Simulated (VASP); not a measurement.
# Electron bands of LaSb

LaSb in the cubic space group Fm3̄m, with a = 6.659 Å. The plot shows bands taken from an LDA calculation by VASP (10 × 10 × 10 k-points). Zero is the Fermi level.

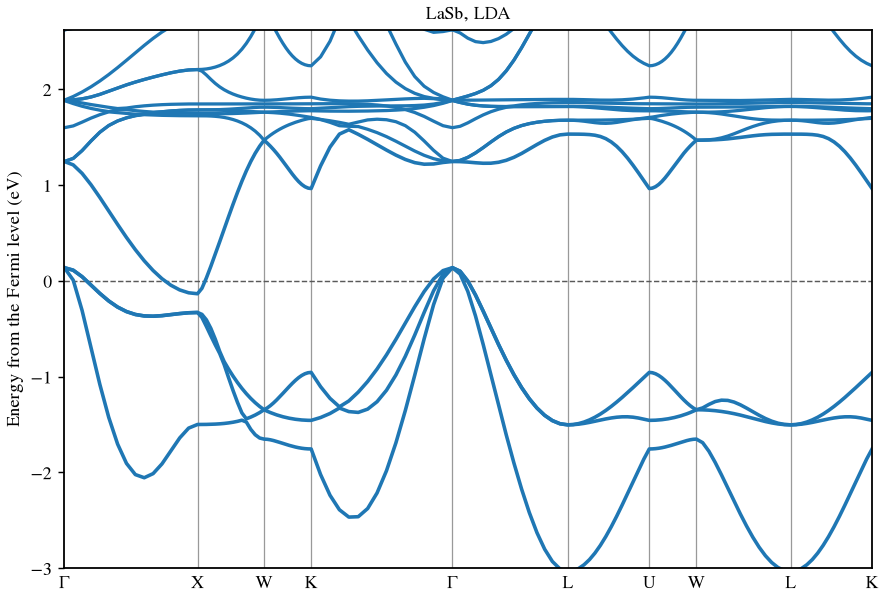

There is no gap: four bands pass through the Fermi level on the path. The bands overlap by only 0.27 eV, and LDA tends to make gaps too small, so the real material may have a small gap. The lowest of them runs from −3.03 eV at L to 0.14 eV at Γ. Another, higher up, runs from −1.50 eV at L to 0.14 eV at Γ. The run leaves out spin–orbit coupling, which for Sb splits and shifts bands noticeably.

The run (VASP, SCF and bands, LDA, LaSb, 2 atoms, k-mesh 10×10×10, cutoff 400 eV) took 25 s on 2 MPI ranks of Intel Xeon 6975P-C (Granite Rapids), shared host.
